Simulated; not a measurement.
Run report: Rb₄LiSe₄O₁₄, field-gradient calculation (part 1 of 2)

System: Rb₄LiSe₄O₁₄ (23 atoms in the cell).
Method: DFT, PBE, plane-wave PAW, default files, scalar-relativistic, no spin polarisation.

The structure derives from a Materials Project entry. Figures and captions count atoms from 1; the log counts them from 0 in places.

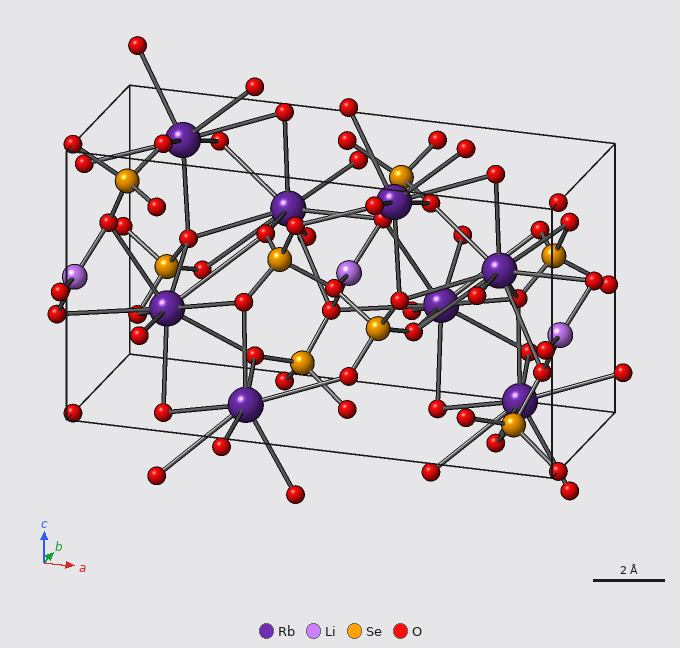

Figure 1. The structure as given in the input (ball-and-stick view of the cell 2 times as large as that of the calculation, set on its symmetry axes, seen slightly off an axis; bonded neighbours outside the cell are drawn too).

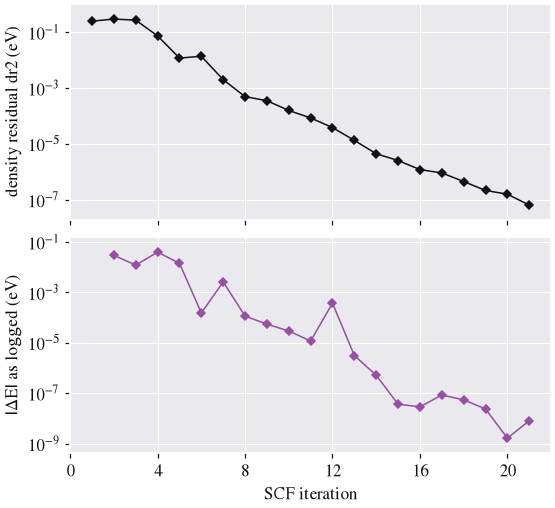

Figure 2. Convergence of the self-consistent field: density residual dr2 and size of the energy change against the SCF iteration. The residual falls almost steadily, with no more than small rises.

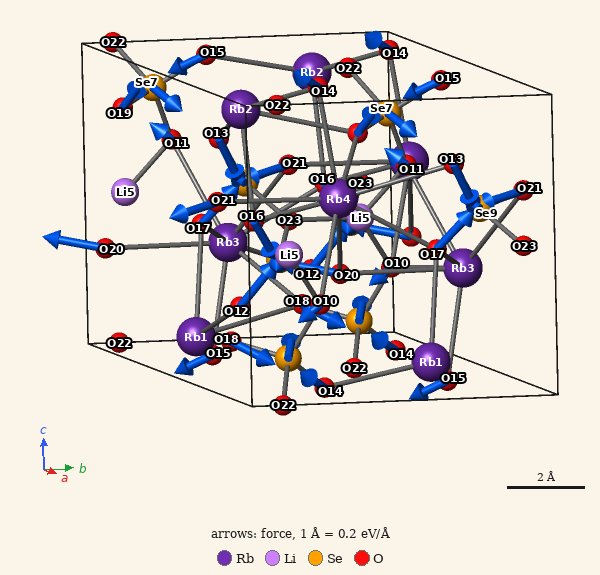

Figure 3. Forces on the atoms as blue arrows (ball-and-stick view of the cell 2 times as large as that of the calculation, set on its symmetry axes, seen slightly off an axis; atoms are numbered from 1 in the order of the input); the smallest are left out. The largest act on O20, O21 (0.34 eV/Å); O12, O13 (0.33 eV/Å); O16, O17 (0.31 eV/Å); O18, O19 (0.29 eV/Å), among others. The geometry is not a stationary point of this energy.

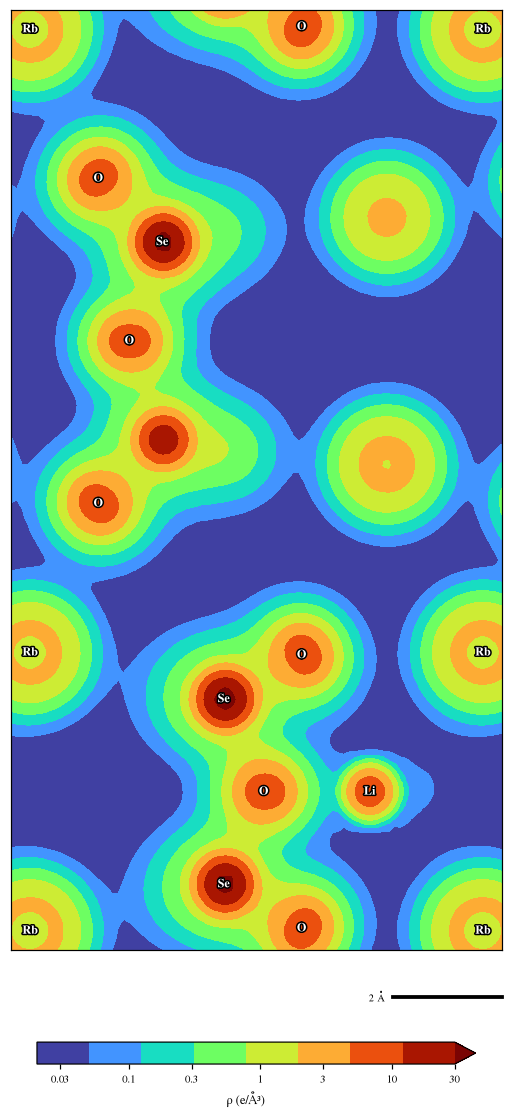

Figure 4. Valence electron density on the (101) plane of the conventional cell. Atoms in the plane: Rb, Li, Se and O. Se–O (1.64 Å): ρ is about 1.6 e/Å³ halfway. Se–O (1.69 Å): the density is about 1.5 e/Å³ at the midpoint. Se–O (1.85 Å): the density is about 1 e/Å³ at the midpoint. Li–O (1.95 Å): the density is about 0.36 e/Å³ at the midpoint. Rb–O (3.03 Å): ρ is about 0.08 e/Å³ halfway. The density dies away to nearly zero in the voids. The fields are those of the smooth PAW valence density.

These pictures come from the run below.

Input file:
```yaml
crystal:
  lattice:
    - [7.0617842355, -4.174646, 0.0]
    - [7.0617842355, 4.174646, 0.0]
    - [-0.5498809944, 0.0, 7.8093359366]
  atoms:
    - { symbol: Rb, position: [0.17851, 0.515951, 0.089783] }
    - { symbol: Rb, position: [0.484049, 0.82149, 0.910217] }
    - { symbol: Rb, position: [0.777324, 0.537758, 0.3553] }
    - { symbol: Rb, position: [0.462242, 0.222676, 0.6447] }
    - { symbol: Li, position: [0.868766, 0.131234, 0.5] }
    - { symbol: Se, position: [0.722362, 0.073561, 0.132653] }
    - { symbol: Se, position: [0.926439, 0.277638, 0.867347] }
    - { symbol: Se, position: [0.28994, 0.912896, 0.393533] }
    - { symbol: Se, position: [0.087104, 0.71006, 0.606467] }
    - { symbol: O, position: [0.688328, 0.205105, 0.318358] }
    - { symbol: O, position: [0.794895, 0.311672, 0.681642] }
    - { symbol: O, position: [0.350433, 0.759229, 0.231647] }
    - { symbol: O, position: [0.240771, 0.649567, 0.768353] }
    - { symbol: O, position: [0.520614, 0.164142, 0.017616] }
    - { symbol: O, position: [0.835858, 0.479386, 0.982384] }
    - { symbol: O, position: [0.461672, 0.859327, 0.5377] }
    - { symbol: O, position: [0.140673, 0.538328, 0.4623] }
    - { symbol: O, position: [0.78564, 0.851618, 0.17712] }
    - { symbol: O, position: [0.148382, 0.21436, 0.82288] }
    - { symbol: O, position: [0.170185, 0.134337, 0.350459] }
    - { symbol: O, position: [0.865663, 0.829815, 0.649541] }
    - { symbol: O, position: [0.898406, 0.101594, 0.0] }
    - { symbol: O, position: [0.101744, 0.898256, 0.5] }
kpoints:
  mp_grid: { grid: [4, 4, 4] }
scf:
  occupations: { method: fermi_dirac, width: 0.05 }
hamiltonian:
  xc: pbe
  pseudopotentials: { kind: paw }
output:
  forces: true
  stress: true
  populations: true
  efg:
    quadrupole_moments_barn: { Rb: 0.1335, Li: -0.0401, O: -0.02558 }
    contact_densities: true
  write_density: true
  write_potential: true
  elf: true
  volumetric_format: npy
```

Launch command:
```bash
dft run input.yaml --threads 2 --pin off --max-ram 5120MiB --backend cpu --events-out ev --progress --plain --runs-dir out
```

Log:
```
Rb: output.efg is read without spin–orbit coupling, which moves field gradients at and beside such atoms by some per cent and up to a factor of two; PAW files take it under magnetization.noncollinear and magnetization.spin_orbit
Engine: dft, aarch64-unknown-linux-gnu
Pseudopotentials: kind: paw
Pseudopotential: Rb, paw, valence charge 9, recommended cutoff 420 eV (normal), Rb.paw
Pseudopotential: Li, paw, valence charge 3, recommended cutoff 420 eV (normal), Li.paw
Pseudopotential: Se, paw, valence charge 16, recommended cutoff 420 eV (normal), Se.paw
Pseudopotential: O, paw, valence charge 6, recommended cutoff 420 eV (normal), O.paw
Functional definition: PBE
  parameter kappa = 0.804
  parameter beta = 0.06672455060314922
  exchange = pbe_x(kappa = kappa, mu = beta*pi^2/3)
  correlation = pbe_c(beta = beta)
Crystal: 23 atoms, lattice volume = 460.445 Å³
Basis set: ecut = 420 eV, 8989 PW (Γ), exchange–correlation on 120×120×108 points (8 copies of the dense FFT grid, shifted against one another)
Bands: 117, of which v1, the nominal top of the filled ones, is band 94 counted from 1 (93 counted from 0)
Symmetry: 2 space group operations
Space group: C2 (ITA 5), of the structure as read, at distance tolerance 7.7e-5 Å
k-points: 24 of 64 (time reversal used)
Non-local potential: Rb, projectors of the file, l = 0: 3, l = 1: 2, l = 2: 2
Non-local potential: Li, projectors of the file, l = 0: 3, l = 1: 2, l = 2: 1
Non-local potential: Se, projectors of the file, l = 0: 2, l = 1: 2, l = 2: 3, l = 3: 1
Non-local potential: O, projectors of the file, l = 0: 2, l = 1: 2, l = 2: 1
PAW form: soft (Blöchl's): semilocal exchange-correlation on the pseudo side does not see the compensation charge
PAW one-centre angular grid: Rb, 110 points (default); XC on 64 Gauss nodes
PAW one-centre angular grid: Li, 110 points (default); XC on 64 Gauss nodes
PAW one-centre angular grid: Se, 590 points (default); XC on 64 Gauss nodes
PAW one-centre angular grid: O, 110 points (default); XC on 64 Gauss nodes
Initial density: superposition of atomic densities (neutral atoms: chi_scale 0, normalization atom), corrected by the library's trained network
Initial wavefunctions: pseudopotential atomic-orbital guess
Functional: x = pbe(κ = 0.804, μ = 0.2195149727645171), c = pbe(β = 0.06672455060314922)
SCF iter   1: F=—  HF=-43086.249280 eV  |F-HF|=—  |Δ(HF+E_count)|=         —  Δρ=5.91e-3  dr2=2.46e-1  ethr=1.77e-3  ⟨swp⟩=6.0  Hψ=12226  notcnv=0  defer=95
preconditioner: auto → LDOS  [metal: Δε(μ)=0.033 eV  Ē_g=13.854 eV  σ=0.050 eV  W_gap=0.16  n_scr=96 (ndim 8)  ℏωp=20.3 eV  f_vac=0.224  D(μ)=7.90/eV (n_scr^D=40)  β→1.0]
SCF iter   2: F=—  HF=-43086.219696 eV  |F-HF|=—  |Δ(HF+E_count)|=   2.96e-2  Δρ=6.73e-3  dr2=2.93e-1  ethr=1.31e-4  ⟨swp⟩=3.0  Hψ=5136  notcnv=0  defer=432
SCF iter   3: F=—  HF=-43086.207603 eV  |F-HF|=—  |Δ(HF+E_count)|=   1.21e-2  Δρ=7.20e-3  dr2=2.67e-1  ethr=1.31e-4  ⟨swp⟩=3.0  Hψ=5092  notcnv=0  defer=426
SCF iter   4: F=—  HF=-43086.167922 eV  |F-HF|=—  |Δ(HF+E_count)|=   3.97e-2  Δρ=3.58e-3  dr2=7.31e-2  ethr=1.31e-4  ⟨swp⟩=2.0  Hψ=3473  notcnv=0  defer=426
SCF iter   5: F=—  HF=-43086.153759 eV  |F-HF|=—  |Δ(HF+E_count)|=   1.42e-2  Δρ=1.53e-3  dr2=1.18e-2  ethr=3.91e-5  ⟨swp⟩=2.0  Hψ=3419  notcnv=0  defer=426
SCF iter   6: F=—  HF=-43086.153912 eV  |F-HF|=—  |Δ(HF+E_count)|=   1.53e-4  Δρ=1.71e-3  dr2=1.37e-2  ethr=6.33e-6  ⟨swp⟩=2.0  Hψ=4756  notcnv=0  defer=426
SCF iter   7: F=—  HF=-43086.151290 eV  |F-HF|=—  |Δ(HF+E_count)|=   2.62e-3  Δρ=7.45e-4  dr2=1.99e-3  ethr=6.33e-6  ⟨swp⟩=2.0  Hψ=3935  notcnv=0  defer=426
SCF iter   8: F=—  HF=-43086.151175 eV  |F-HF|=—  |Δ(HF+E_count)|=   1.15e-4  Δρ=3.83e-4  dr2=4.94e-4  ethr=1.06e-6  ⟨swp⟩=2.0  Hψ=3715  notcnv=0  defer=426
SCF iter   9: F=—  HF=-43086.151230 eV  |F-HF|=—  |Δ(HF+E_count)|=   5.50e-5  Δρ=2.96e-4  dr2=3.53e-4  ethr=2.64e-7  ⟨swp⟩=2.0  Hψ=3721  notcnv=0  defer=426
SCF iter  10: F=—  HF=-43086.151201 eV  |F-HF|=—  |Δ(HF+E_count)|=   2.95e-5  Δρ=2.08e-4  dr2=1.58e-4  ethr=1.89e-7  ⟨swp⟩=2.0  Hψ=3769  notcnv=0  defer=426
SCF iter  11: F=—  HF=-43086.151189 eV  |F-HF|=—  |Δ(HF+E_count)|=   1.18e-5  Δρ=1.55e-4  dr2=8.56e-5  ethr=8.45e-8  ⟨swp⟩=2.0  Hψ=2835  notcnv=0  defer=426
SCF iter  12: F=—  HF=-43086.150814 eV  |F-HF|=—  |Δ(HF+E_count)|=   3.75e-4  Δρ=1.03e-4  dr2=3.86e-5  ethr=4.58e-8  ⟨swp⟩=2.0  Hψ=3280  notcnv=0  defer=426
SCF iter  13: F=—  HF=-43086.150810 eV  |F-HF|=—  |Δ(HF+E_count)|=   3.14e-6  Δρ=5.95e-5  dr2=1.35e-5  ethr=2.07e-8  ⟨swp⟩=2.0  Hψ=3625  notcnv=0  defer=426
SCF iter  14: F=—  HF=-43086.150811 eV  |F-HF|=—  |Δ(HF+E_count)|=   5.16e-7  Δρ=3.28e-5  dr2=4.49e-6  ethr=7.24e-9  ⟨swp⟩=2.0  Hψ=3404  notcnv=0  defer=426
SCF iter  15: F=—  HF=-43086.150811 eV  |F-HF|=—  |Δ(HF+E_count)|=   3.69e-8  Δρ=2.45e-5  dr2=2.57e-6  ethr=2.40e-9  ⟨swp⟩=2.0  Hψ=3773  notcnv=0  defer=426
SCF iter  16: F=—  HF=-43086.150811 eV  |F-HF|=—  |Δ(HF+E_count)|=   2.88e-8  Δρ=1.62e-5  dr2=1.22e-6  ethr=1.38e-9  ⟨swp⟩=2.0  Hψ=3152  notcnv=0  defer=426
SCF iter  17: F=—  HF=-43086.150811 eV  |F-HF|=—  |Δ(HF+E_count)|=   8.48e-8  Δρ=1.34e-5  dr2=9.25e-7  ethr=6.51e-10  ⟨swp⟩=2.0  Hψ=3119  notcnv=0  defer=426
SCF iter  18: F=—  HF=-43086.150811 eV  |F-HF|=—  |Δ(HF+E_count)|=   5.48e-8  Δρ=9.04e-6  dr2=4.56e-7  ethr=4.95e-10  ⟨swp⟩=2.0  Hψ=3066  notcnv=0  defer=426
SCF iter  19: F=—  HF=-43086.150811 eV  |F-HF|=—  |Δ(HF+E_count)|=   2.38e-8  Δρ=6.25e-6  dr2=2.19e-7  ethr=2.44e-10  ⟨swp⟩=2.0  Hψ=2813  notcnv=0  defer=426
SCF iter  20: F=—  HF=-43086.150811 eV  |F-HF|=—  |Δ(HF+E_count)|=   1.66e-9  Δρ=5.57e-6  dr2=1.61e-7  ethr=1.17e-10  ⟨swp⟩=2.0  Hψ=3264  notcnv=0  defer=426
SCF iter  21: F=-43086.150811 eV  HF=-43086.150811 eV  |F-HF|=3.51e-8  |Δ(HF+E_count)|=   8.05e-9  Δρ=3.76e-6  dr2=6.57e-8  ethr=5.35e-11  ⟨swp⟩=15.0  Hψ=22135  notcnv=0
SCF 1 converged in 21 iterations: F = -43086.150811 eV  dr2 = 6.57e-8
  greatest PAW one-centre occupation: 1.000 electrons in one spin orbital (limit 2), on the Se atom at site 8 (counted from 0), in its partial waves of l = 2
SCF converged after 21 iterations
Free energy (F): -43086.150811 eV
Harris-Foulkes:  -43086.150811 eV  (|F-HF|=3.51e-8)
Internal energy: -43086.095076 eV  (E = F + TS)
E sigma→0 (E₀):  -43086.122944 eV
Entropy (-TS):   -0.055735 eV (-2.423 meV/atom)
Fermi energy:    4.123589 eV
--- Per-component energies (eV) ---
  E_band       = -2832.125103
  E_kinetic    = 3695.217154
  E_local      = -24147.673104  (includes V_loc(G=0)·N_el)
  E_nonlocal   = -1008.852162
  E_hartree    = 10361.695071
  E_xc         = -1973.755556
  E_vxc        = -2260.642017  (∫ρ·V_xc dr)
  E_paw        = -20377.688689  (= ΣΔE_a)
  E_vpaw       = 166.400808  (= ΣTr[D̂ρ^β])
  E_aug_tail   = 0.031613  (compensation charges beyond the density's cutoff)
  E_ewald      = -9635.069404
  E_smearing   = -0.055735  (= −TS)
  E_closure    = -0.000000  (closes the sum)
  Σ components = -43086.150811   (vs F -43086.150811, Δ=0.00e0)
--- Forces (eV/Å), atoms counted from 1 ---
  atom   1  Rb     0.00411492     0.01845716    -0.01471955
  atom   2  Rb    -0.00411492     0.01845716     0.01471955
  atom   3  Rb    -0.00616992    -0.00363890     0.01140967
  atom   4  Rb     0.00616992    -0.00363890    -0.01140967
  atom   5  Li     0.00000000     0.00421707     0.00000000
  atom   6  Se    -0.21678059     0.09235028     0.10418549
  atom   7  Se     0.21678059     0.09235028    -0.10418549
  atom   8  Se     0.10719424    -0.05171517    -0.04590086
  atom   9  Se    -0.10719424    -0.05171517     0.04590086
  atom  10  O     -0.00140409    -0.12313619    -0.09342081
  atom  11  O      0.00140409    -0.12313619     0.09342081
  atom  12  O      0.14136755     0.16174799     0.25528310
  atom  13  O     -0.14136755     0.16174799    -0.25528310
  atom  14  O      0.12200743    -0.17315401     0.10369463
  atom  15  O     -0.12200743    -0.17315401    -0.10369463
  atom  16  O     -0.13427090     0.16716557    -0.22604047
  atom  17  O      0.13427090     0.16716557     0.22604047
  atom  18  O      0.21416152     0.17423911    -0.10322484
  atom  19  O     -0.21416152     0.17423911     0.10322484
  atom  20  O     -0.12869239    -0.30541608     0.05787326
  atom  21  O      0.12869239    -0.30541608    -0.05787326
  atom  22  O      0.00000000     0.03688108    -0.00000000
  atom  23  O      0.00000000     0.04522337    -0.00000000
  max |Σ_I F_I| component: 1.21e-4 eV/Å
--- Stress (GPa, compression-positive) ---
       -0.498624       0.000000      -0.299424
        0.000000      -0.933127       0.000000
       -0.299426       0.000000      -0.734697
  P = ⅓ Tr σ = -0.7221 GPa (-7.221 kbar)
```

Time and hardware: the run behind this (23 atoms in its input) took 5.2 min of wall time on 2 threads of Arm Neoverse N1, with a peak memory of 1.4 GiB. The host was shared, so the time is rough. The program was a development build.
